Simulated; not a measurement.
# Phonons of AlNi₃

AlNi₃ in the cubic space group Pm3̄m; a = 3.567 Å. The phonons were computed with PBE by density-functional perturbation theory on 4 × 4 × 4 wavevectors, at the computed lattice constants. The density of states is smoothed a little. Dots mark the points of the path between which the lines are smooth curves.

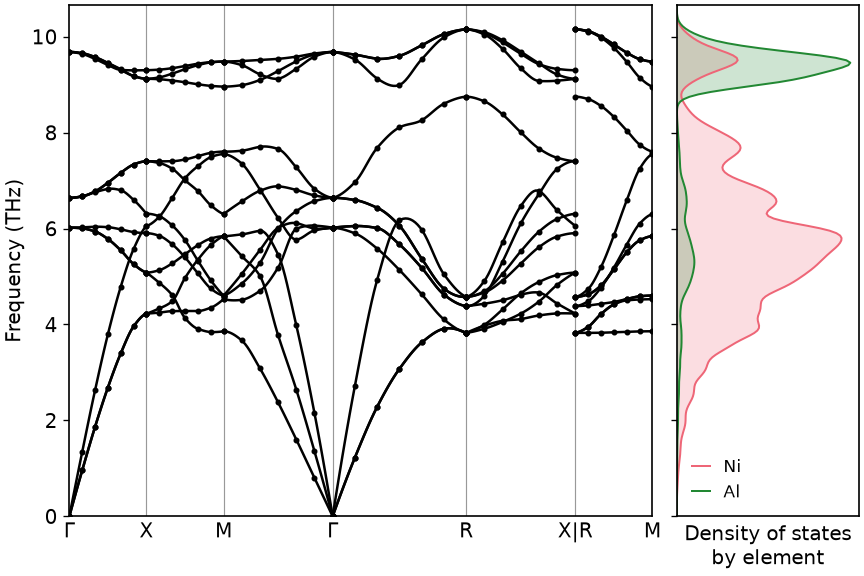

The top of the dispersion is 10.15 THz, reached at R. Half of the modes lie below 6.03 THz, and the density of states is highest near 9.44 THz. The slopes of the acoustic branches next to Γ give speeds of sound towards X of 4.1 km/s for the two transverse waves and 5.7 km/s for the longitudinal one.

The run is spin-polarised and ferromagnetic; other magnetic orders weren't compared here.

Measured cost: 84 s on 1 × NVIDIA GB200 (shared by up to 2 runs) with 16 threads of Arm Neoverse V2, shared host (DFPT phonons and electron-phonon coupling, PBE, spin-polarised, AlNi3, 4 atoms, k-mesh 12×12×12, cutoff 420 eV, q-mesh 4×4×4, dense mesh 16×16×16).
